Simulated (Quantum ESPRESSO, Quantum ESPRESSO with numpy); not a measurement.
## BN: gap against V/V0, fitted and tested on a withheld row

System: BN, 1 B and 1 N in the cell, space group F-43m. Cell as run: a = 2.551, b = 2.551, c = 2.551 Å, angles 60.0, 60.0, 60.0°, 2 atoms. From the study “BN: band edges against volume”.

Method: DFT PBEsol, scalar-relativistic, plane waves, GBRV ultrasoft pseudopotentials (Quantum ESPRESSO 7.5). Settings shared by all rows: cutoff 45 Ry, 8×8×8 k-mesh. A parabola through the 5 volumes nearest rest with the conduction minimum at X gives dE_g/dlnV = -1.04 eV at V/V0 = 1, and the pressures give a bulk modulus of 386 GPa there, so the gap moves by 3 meV/GPa. Semilocal functionals usually give gaps that are too small, and light masses that are too light along with them. Without spin–orbit coupling the valence top is threefold; the coupling would split off one band and change the heavy-hole masses.

Symmetry fixes shape and sites; hole masses are thermal values and scatter by a few per cent.

Computed values, one withheld:

| V/V0 | gap (eV) |
| --- | --- |
| 0.88 | 4.4157 |
| 0.91 | ? |
| 0.94 | 4.3533 |
| 0.96 | 4.3328 |
| 0.98 | 4.3121 |
| 1 | 4.2913 |
| 1.02 | 4.2703 |
| 1.04 | 4.2493 |
| 1.06 | 4.2283 |

**Question.** What gap should the row at V/V0 = 0.91 hold? Fit a suitable law to the other rows.

**Law.** While the same band edges bound the gap, it moves smoothly with the deformation; a parabola in u = ln(V/0.98) holds the slope and its change. In symbols, E_g = c0 + c1 u + c2 u², with gap in eV.

**Fit.** Least squares on 8 rows gives c0 = 4.31199, c1 = -1.02189 and c2 = -0.54976.

| V/V0 | u | computed | fit | computed − fit |
| --- | --- | --- | --- | --- |
| 0.88 | -0.10763 | 4.4157 | 4.41561 | 0.00009 |
| 0.94 | -0.041673 | 4.3533 | 4.35362 | -0.00032 |
| 0.96 | -0.020619 | 4.3328 | 4.33283 | -0.00003 |
| 0.98 | 0 | 4.3121 | 4.31199 | 0.00011 |
| 1 | 0.020203 | 4.2913 | 4.29112 | 0.00018 |
| 1.02 | 0.040005 | 4.2703 | 4.27023 | 0.00007 |
| 1.04 | 0.059423 | 4.2493 | 4.24932 | -0.00002 |
| 1.06 | 0.078472 | 4.2283 | 4.22842 | -0.00012 |

The slope at u = 0 is -1.02 eV per unit of ln V, the volume deformation potential of the gap.

**Prediction.** At V/V0 = 0.91, u = -0.074108, so the law predicts 4.38470 eV. The computed value is 4.3845 eV, 0.00020 below the prediction (under 0.1 % of it). The row lies between fitted rows, so this is an interpolation. The miss is 1.4 times the rms residual of the fit, 0.00015.

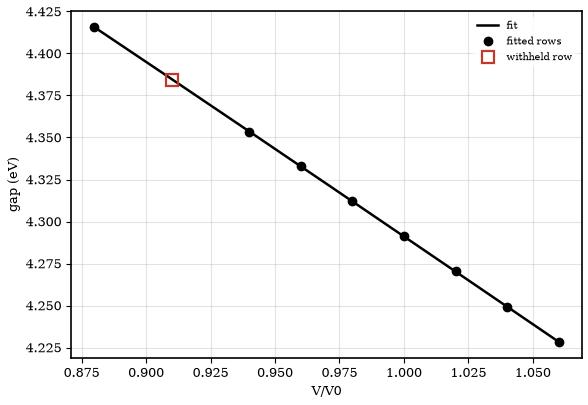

The rows, the fitted law and the withheld row.

Measured cost of this study's runs, whether or not they are used above (Quantum ESPRESSO's pw.x, PBEsol, BN, 2 atoms, cutoff 45 Ry), all on 3 MPI ranks of Intel Xeon at 2.80GHz (Skylake/Cascade Lake), shared host:

| run | k-mesh | dense mesh | runs | wall time |
| --- | --- | --- | --- | --- |
| SCF | 8×8×8 | – | 11 | 2 to 3 s each |
| cell relaxation | 8×8×8 | – | 1 | 6.1 s |
| states at fixed density | 16×16×16 | 16×16×16 | 9 | 3.6 to 5.3 s each |
| bands at fixed density | – | – | 18 | 2.2 to 5 s each |

Each time is that of one step. Some steps read the files of earlier runs, which need not all be listed here.

[Hosts, paths, dates, database ids (printed as entryN), source tags and the programs' standing remarks are cut or masked in the printed files.]
